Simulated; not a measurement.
## WC (Qusongite, P-6m2): stress along the axis against strain, fitted and tested on a withheld row

System: WC (Qusongite, P-6m2), 1 C and 1 W in the cell. From the study “WC (Qusongite, P-6m2): modes against uniaxial strain along c”.

Method: DFT PBEsol, scalar-relativistic, plane waves, PAW; PAW set soft_1. Settings shared by all rows: cutoff 420 eV. Spin-orbit coupling is left out, which can matter for the heavy elements here. The PAW files were made for PBE; the program adapts parts of them to the functional of the run, but their partial waves stay those of PBE, an approximation that was not tested in this session. Only the zone centre was solved, so an instability at another wavevector cannot show here.

Stress is positive in compression; energies are extrapolated to zero smearing, and E0 is that at rest; the edges not held and the atoms are relaxed in each cell; all runs use 18×18×16 k points and Methfessel-Paxton smearing of 0.2 eV.

The table, with one value held back:

| strain (%) | stress along the axis (GPa) |
| --- | --- |
| -4 | 40.13 |
| -3 | 29.21 |
| -2 | 18.99 |
| -1 | 9.32 |
| 0 | 0.00 |
| 1 | -8.97 |
| 2 | -17.53 |
| 3 | ? |
| 4 | -33.30 |

Q: What stress along the axis should the row at strain = 3 % hold? Fit a suitable law to the other rows.

**Law.** Hooke's law makes the stress proportional to the strain at first, and higher-order elasticity bends the line, so a cubic is fitted; stress is positive in compression. In symbols, σ = c0 + c1 x + c2 x² + c3 x³, x in %, with stress along the axis in GPa.

**Fit.** Least squares on 8 rows gives c0 = -0.071595, c1 = -9.1042, c2 = 0.21551 and c3 = -0.0044072.

| strain (%) | computed | fit | computed − fit |
| --- | --- | --- | --- |
| -4 | 40.13 | 40.075 | 0.055 |
| -3 | 29.21 | 29.300 | -0.090 |
| -2 | 18.99 | 19.034 | -0.044 |
| -1 | 9.32 | 9.253 | 0.067 |
| 0 | 0.00 | -0.072 | 0.072 |
| 1 | -8.97 | -8.965 | -0.005 |
| 2 | -17.53 | -17.453 | -0.077 |
| 4 | -33.30 | -33.322 | 0.022 |

The slope at zero strain gives a Young’s modulus of −100 c1 = 910 GPa along c.

**Prediction.** At strain = 3 % the law predicts -25.564 GPa. The computed value is -25.66 GPa, 0.096 below the prediction (0.4 % of it). The row lies between fitted rows, so this is an interpolation. The miss is 1.6 times the rms residual of the fit, 0.060.

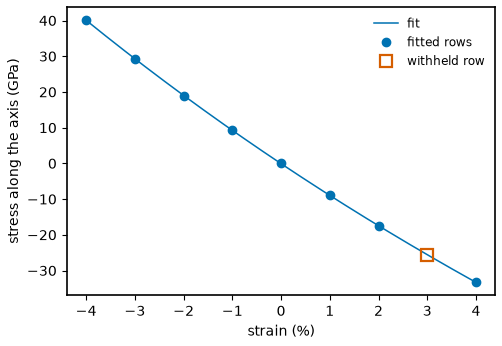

The rows, the fitted law and the withheld row.

Wall times in the study that this comes from, which may hold more runs than are used here (PBEsol, WC, 2 atoms, cutoff 420 eV), all on 4 threads of Intel Xeon at 2.50GHz (Skylake/Cascade Lake), shared host:

| run | k-mesh | runs | wall time |
| --- | --- | --- | --- |
| cell relaxation | 18×18×14 | 1 | 38 s |
| cell relaxation | 18×18×16 | 9 | 27 to 97 s each |
| DFPT phonons | 18×18×16 | 9 | 55 to 72 s each |

[Hosts, paths, dates, database ids (printed as entryN), source tags and the programs' standing remarks are cut or masked in the printed files.]
